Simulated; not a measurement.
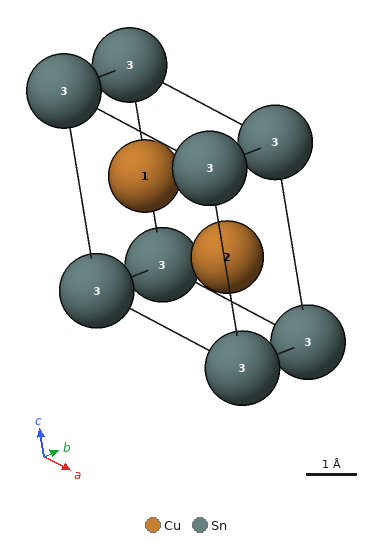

**Figure 1.** The structure as given in the input (spheres-only view of the reduced cell, seen slightly off an axis; atoms are numbered from 1 in the order of the input). An atom can appear more than once, as a periodic image.

Band-structure calculation of Cu$_{2}$Sn

The run: band-structure calculation of Cu$_{2}$Sn (3 atoms in the cell). Method and program: DFT PBEsol, scalar-relativistic, plane waves, PAW, no spin polarisation.

The structure was made by a generator, so it may or may not be a known phase. Figures and captions count atoms from 1; the log counts them from 0 in places.

**Input file**
```yaml
crystal:
  lattice:
    - [0.0, 2.4591074848, 4.0035847518]
    - [2.4592185718, 0.0, 4.0035847518]
    - [2.4592185718, 2.4591074848, 0.0]
  atoms:
    - { symbol: Cu, position: [0.3295326734, 0.3295326734, 0.6704673266] }
    - { symbol: Cu, position: [0.6704673266, 0.6704673266, 0.3295326734] }
    - { symbol: Sn, position: [0.0, 0.0, 0.0] }
basis:
  ecutwfc: 420
kpoints:
  mp_grid: { grid: [14, 14, 14] }
  band_path:
    path:
      - [[0.0, 0.0, 0.0], [0.49998871, 1.129e-05, 0.5], [0.74998871, 0.25001129, 0.5], [0.49998871, 0.50001129, 0.5], [0.0, 0.0, 0.0], [0.5, 0.5, 0.0], [0.70282945, 0.70284777, 0.40567722]]
      - [[0.29714797, 0.29717481, 0.59432278], [0.0, 0.0, 0.0]]
      - [[0.49998871, 1.129e-05, 0.5], [0.49998658, 0.0943362, 0.59432278]]
      - [[0.90566806, 0.50000916, 0.40567722], [0.5, 0.5, 0.0]]
    npoints: 14
hamiltonian:
  xc: pbesol
scf:
  occupations: { method: gaussian, width: 0.1 }
  n_extra_bands: 7
output:
  forces: true
  stress: true
  eigenvalues: true
  populations: true
  dos: { projected: true, de: 0.02, nscf_kmesh: { grid: [17, 17, 17] } }
  bader: true
  write_density: true
  write_potential: true
  elf: true
  volumetric_format: npy
```

Hardware: 1 thread of Arm Neoverse N1, 24 GiB of memory available, shared host.

Command:
```bash
dft run input.yaml --threads 1 --pin off --max-ram 2560MiB --backend cpu --events-out ev --progress --plain --runs-dir out
```

**What the program printed**
```
Warning: 8 symmetry operations that the atoms keep within the bar at which the run's group was sought (crystal.symmetry.tolerance 1.0e-5, or twice it) were not taken beside the 8 unitary ones that the detection took (of a slab, those that keep its plane). If the more symmetric cell is meant, write the vectors of crystal.lattice to more decimals, or, with the positions in fractional coordinates, give it by lengths and angles (which lays the cell in the standard orientation, to which the deck's other Cartesian keys then refer), with the lengths that are meant to be equal typed equal, the angles likewise, and each angle that the symmetry fixes typed at its exact value (of a frozen-density pass: in the run whose state it reads). The detection then takes those 8 too, where the atoms keep them as a group. The lattice (crystal.lattice as typed, or as saved on a frozen-density pass laid at its state's geometry) misses each of them by more than the tolerance, the farthest off changing a squared length by the fraction 9.0e-5. The run does not impose them: its cell is that one, or, where this deck is also told that its lattice was moved onto its group, that cell laid onto the operations that were taken. If the cell is strained on purpose, what lies past the tolerance is rightly left out.
scf.n_extra_bands = 7 over 26 filled bands (N_el = 52.0): the run solves 33 bands
Engine: dft, aarch64-unknown-linux-gnu
Pseudopotentials: kind: paw
Pseudopotential: Cu, paw, valence charge 19, recommended cutoff 420 eV (normal), Cu.paw
Pseudopotential: Sn, paw, valence charge 14, recommended cutoff 420 eV (normal), Sn.paw
Functional definition: PBEsol
  exchange = pbesol_x
  correlation = pbesol_c
Crystal: 3 atoms, lattice volume = 48.423 Å³
Basis set: ecut = 420 eV, 941 PW (Γ), exchange–correlation on 64×64×48 points (8 copies of the dense FFT grid, shifted against one another)
Bands: 33, of which v1, the nominal top of the filled ones, is band 26 counted from 1 (25 counted from 0)
Symmetry: 8 space group operations
Space group: Fmmm (ITA 69), of the structure as read, at distance tolerance 3.6e-5 Å
k-points: 428 of 2744
Non-local potential: Cu, projectors of the file, l = 0: 3, l = 1: 2, l = 2: 3, l = 3: 1
Non-local potential: Sn, projectors of the file, l = 0: 2, l = 1: 2, l = 2: 2, l = 3: 2
PAW form: soft (Blöchl's): semilocal exchange-correlation on the pseudo side does not see the compensation charge
PAW frozen core: Cu, regenerated for the run's functional, and the local potential with it (the file was generated under x = pbe(κ = 0.804, μ = 0.2195149727645171), c = pbe(β = 0.06672455060314922))
PAW frozen core: Sn, regenerated for the run's functional, and the local potential with it (the file was generated under x = pbe(κ = 0.804, μ = 0.2195149727645171), c = pbe(β = 0.06672455060314922))
PAW one-centre angular grid: Cu, 590 points (default); XC on 64 Gauss nodes
PAW one-centre angular grid: Sn, 590 points (default); XC on 64 Gauss nodes
Initial density: superposition of atomic densities (neutral atoms: chi_scale 0, normalization atom), corrected by the library's trained network
Initial wavefunctions: pseudopotential atomic-orbital guess
Functional: x = pbesol(κ = 0.804, μ = 0.12345679012345678), c = pbesol(β = 0.046)
SCF iter   1: F=—  HF=-19127.060700 eV  |F-HF|=—  |Δ(HF+E_count)|=         —  Δρ=1.60e-2  dr2=6.99e-2  ethr=1.77e-3  ⟨swp⟩=6.0  Hψ=53792  notcnv=0  defer=212
preconditioner: auto → Kerker (q_TF=auto, 2.761 Å⁻¹)  [metal: Δε(μ)=0.007 eV  Ē_g=14.571 eV  σ=0.100 eV  W_gap=0.04  n_scr=14 (ndim 8)  ℏωp=32.0 eV  f_vac=0.000  D(μ)=1.00/eV (n_scr^D=2)]
SCF iter   2: F=—  HF=-19127.046764 eV  |F-HF|=—  |Δ(HF+E_count)|=   1.39e-2  Δρ=2.09e-3  dr2=1.57e-3  ethr=1.34e-4  ⟨swp⟩=2.0  Hψ=24590  notcnv=0  defer=665
SCF iter   3: F=—  HF=-19127.045995 eV  |F-HF|=—  |Δ(HF+E_count)|=   7.69e-4  Δρ=1.96e-3  dr2=1.44e-3  ethr=3.02e-6  ⟨swp⟩=2.0  Hψ=18294  notcnv=0  defer=665
SCF iter   4: F=—  HF=-19127.045535 eV  |F-HF|=—  |Δ(HF+E_count)|=   4.60e-4  Δρ=2.41e-4  dr2=3.45e-5  ethr=2.77e-6  ⟨swp⟩=2.4  Hψ=17794  notcnv=0  defer=665
SCF iter   5: F=—  HF=-19127.045563 eV  |F-HF|=—  |Δ(HF+E_count)|=   2.82e-5  Δρ=8.74e-5  dr2=7.26e-6  ethr=6.63e-8  ⟨swp⟩=2.0  Hψ=18844  notcnv=0  defer=665
SCF iter   6: F=—  HF=-19127.045561 eV  |F-HF|=—  |Δ(HF+E_count)|=   2.70e-6  Δρ=3.15e-5  dr2=1.09e-6  ethr=1.40e-8  ⟨swp⟩=2.0  Hψ=20706  notcnv=0  defer=665
SCF iter   7: F=-19127.045561 eV  HF=-19127.045561 eV  |F-HF|=7.62e-8  |Δ(HF+E_count)|=   1.57e-7  Δρ=9.29e-6  dr2=9.09e-8  ethr=1.92e-10  ⟨swp⟩=10.4  Hψ=103984  notcnv=0
SCF 1 converged in 7 iterations: F = -19127.045561 eV  dr2 = 9.09e-8
  greatest PAW one-centre occupation: 1.000 electrons in one spin orbital (limit 2), on the Cu atom at site 1 (counted from 0), in its partial waves of l = 0
NSCF: frozen V_eff on 130 k-points
NSCF: frozen V_eff on 729 k-points
SCF converged after 7 iterations
Free energy (F): -19127.045561 eV
Harris-Foulkes:  -19127.045561 eV  (|F-HF|=7.62e-8)
Internal energy: -19127.040676 eV  (E = F + TS)
E sigma→0 (E₀):  -19127.043118 eV
Entropy (-TS):   -0.004884 eV (-1.628 meV/atom)
Fermi energy:    14.405060 eV
--- Per-component energies (eV) ---
  E_band       = -847.728837
  E_kinetic    = 787.694229
  E_local      = -9871.726777  (includes V_loc(G=0)·N_el)
  E_nonlocal   = 760.481688
  E_hartree    = 4535.596338
  E_xc         = -555.710223
  E_vxc        = -325.782753  (∫ρ·V_xc dr)
  E_paw        = -7326.647734  (= ΣΔE_a)
  E_vpaw       = -1269.574604  (= ΣTr[D̂ρ^β])
  E_aug_tail   = 0.000541  (compensation charges beyond the density's cutoff)
  E_ewald      = -7457.425982
  E_core_change = 0.697244  (= ΣΔE_core)
  E_smearing   = -0.004884  (= −TS)
  E_closure    = -0.000000  (closes the sum)
  Σ components = -19127.045561   (vs F -19127.045561, Δ=0.00e0)
--- Forces (eV/Å), atoms counted from 1 ---
  atom   1  Cu     0.00000000     0.00000000    -0.01107245
  atom   2  Cu     0.00000000     0.00000000     0.01107245
  atom   3  Sn     0.00000000     0.00000000    -0.00000000
  max |Σ_I F_I| component: 3.47e-18 eV/Å
--- Stress (GPa, compression-positive) ---
       -5.204669       0.000000       0.000000
        0.000000      -5.204051       0.000000
        0.000000       0.000000      -6.173246
  P = ⅓ Tr σ = -5.5273 GPa (-55.273 kbar)
--- Band table (eV; the first three rows and the last of 428) ---
  k-point 0: bands = ["-98.1263", "-98.1226", "-55.7058", "-55.6866", "-55.6422", "-55.6422", "-55.6285", "-55.6284", "-7.0681", "-6.9872", "-6.9661", "-6.9282", "-6.9282", "3.2755", "10.0149", "10.6966", "10.9510", "11.0069", "11.0070", "11.1055", "11.4225", "11.4226", "11.5886", "11.9639", "14.8776", "15.0880", "18.1870", "18.1871", "19.5457", "20.0874", "20.0877", "21.3057", "21.7502"]
  k-point 1: bands = ["-98.1263", "-98.1226", "-55.7057", "-55.6867", "-55.6420", "-55.6420", "-55.6287", "-55.6286", "-7.0641", "-6.9854", "-6.9680", "-6.9304", "-6.9280", "3.3514", "10.0168", "10.7034", "10.8495", "10.9207", "11.0444", "11.2029", "11.4056", "11.4298", "11.6089", "11.9694", "14.4626", "15.6276", "17.1730", "18.1613", "19.2652", "20.1746", "20.2645", "21.9677", "22.2094"]
  k-point 2: bands = ["-98.1261", "-98.1228", "-55.7054", "-55.6873", "-55.6415", "-55.6415", "-55.6292", "-55.6291", "-7.0535", "-6.9794", "-6.9732", "-6.9364", "-6.9276", "3.5778", "10.0086", "10.6544", "10.7387", "10.8238", "11.0706", "11.2966", "11.3944", "11.4474", "11.6522", "11.9803", "14.0493", "15.6375", "16.3804", "18.1453", "18.2520", "20.6240", "20.7315", "22.5659", "23.5148"]
  k-point 427: bands = ["-98.1254", "-98.1235", "-55.6996", "-55.6928", "-55.6433", "-55.6432", "-55.6274", "-55.6273", "-7.0701", "-6.9883", "-6.9650", "-6.9250", "-6.9250", "4.7299", "7.1656", "10.5523", "10.6692", "11.0858", "11.0859", "11.1268", "11.7240", "11.7312", "11.7312", "11.8801", "11.9347", "15.5231", "15.5235", "18.9403", "21.0466", "24.2691", "26.2972", "26.3773", "26.3775"]
--- Löwdin populations: 3 sites ---
  site symbol       q [e]
     0     Cu     18.5202
     1     Cu     18.5202
     2     Sn     14.6407
  spilling = 0.006134 (of n_electrons = 52.000000)
--- Bader charges: 3 sites ---
  site symbol  charge [e]  shift [e]
     0     Cu     -0.1217     0.0004
     1     Cu     -0.1217     0.0004
     2     Sn      0.2434     0.0007
  estimated error of the sums over rays = 4.4e-4 e
```

**File bader_charges.tsv**
```
# site	symbol	x_ang	y_ang	z_ang	partial_charge_e	electrons	volume_ang3	relative_density_drop	shared_charge_e	partial_wave_shift_e
# quadrature_error_electrons = 4.4e-4
0	Cu	2.4592	2.4591	2.6386	-0.12171	29.12171	14.42	-	-0.12171	0.00037
1	Cu	2.4592	2.4591	5.3685	-0.12174	29.12174	14.42	-	-0.12174	0.00037
2	Sn	0.0000	0.0000	0.0000	0.24345	49.75655	19.59	-	0.24345	0.00074
```

**File populations.tsv**
```
# site	symbol	l	j	q
# orbitals = lowdin
# n_electrons = 52.000000
# spilling = 0.006134
0	Cu	0_3S	-	1.994607
0	Cu	0_4S	-	0.753311
0	Cu	1_3P	-	5.998224
0	Cu	2_3D	-	9.774040
1	Cu	0_3S	-	1.994607
1	Cu	0_4S	-	0.753311
1	Cu	1_3P	-	5.998224
1	Cu	2_3D	-	9.774040
2	Sn	0_5S	-	1.617023
2	Sn	1_5P	-	3.029537
2	Sn	2_4D	-	9.994122
```

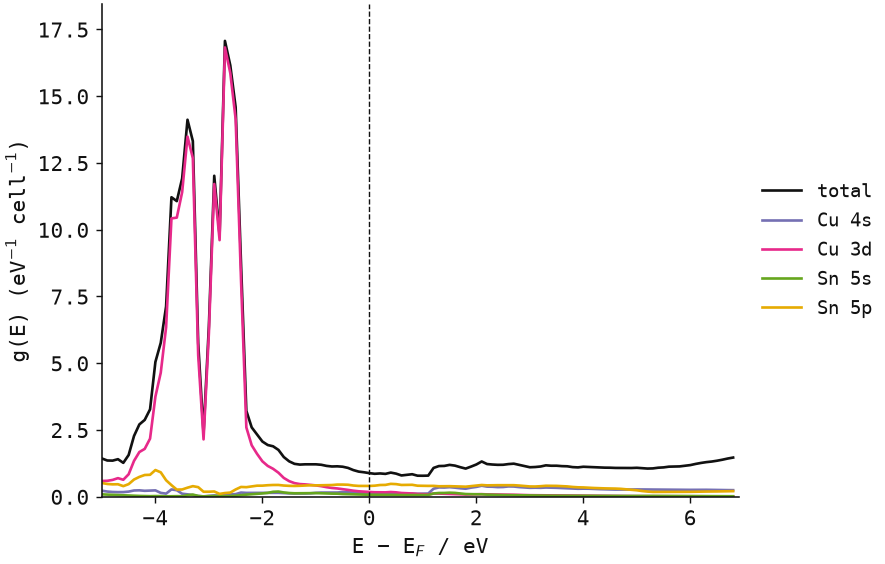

**Figure 2.** Density of states (projected on Löwdin-orthogonalised atomic shells), with energies from the Fermi level. There are states at the Fermi level: a metal at this level of theory.

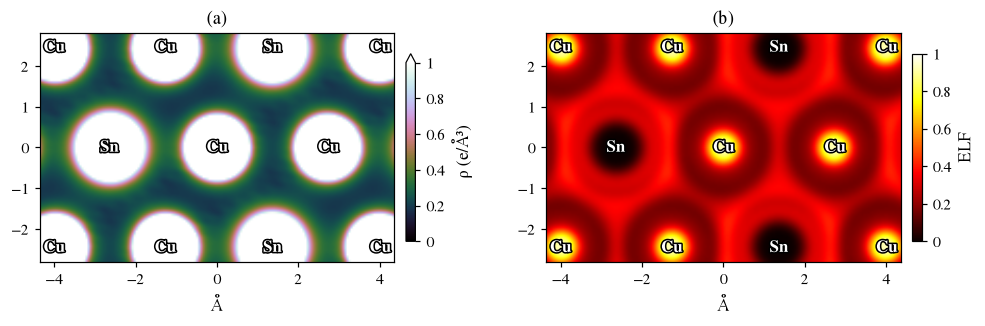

**Figure 3.** (a) valence electron density; (b) ELF on the (11̄0) plane of the conventional cell. Cu–Sn (2.64 Å): ρ is about 0.32 e/Å³ halfway; the ELF is about 0.40 at the midpoint, which marks nearly free electrons, as in a simple metal. Cu–Cu (2.73 Å): ρ at the midpoint is about 0.23 e/Å³; the ELF is about 0.30 at the midpoint (no localised pair between them). Cu–Sn (2.81 Å): the density is about 0.24 e/Å³ at the midpoint; the ELF is about 0.35 at the midpoint (no localised pair between them). Away from the nuclei the density in this plane falls to 0.18 e/Å³ at its lowest. The strong features right at Cu lie inside the PAW spheres (semicore, d or f shells) and say nothing about bonding. In a PAW calculation such maps are meaningful between the atoms, not at the nuclei.

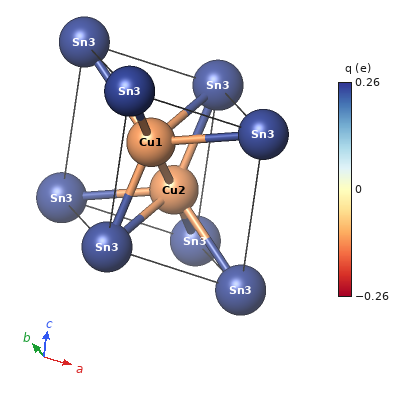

**Figure 4.** Bader charges, as the colour of each atom (ball-and-stick view of the reduced cell, seen slightly off an axis; atoms are numbered from 1 in the order of the input). By element: Cu −0.12 and Sn +0.24 e.

**Results in brief**

```csv
quantity,value
outcome,converged
space group (tolerance 0.01 Å),I4/mmm (139)
electrons treated,52
free energy,−19127.0456 eV
Fermi energy,14.405 eV
gap on the k-point mesh,none (metallic)
pressure,−5.53 GPa
largest force (length of the vector),0.011 eV/Å
wall time,3 min
peak memory,0.95 GiB
```

**Remarks**

Warnings of the run: near-symmetries of the structure were not used. The cell is under a tension of 5.5 GPa at this level, so it is not at its equilibrium volume.
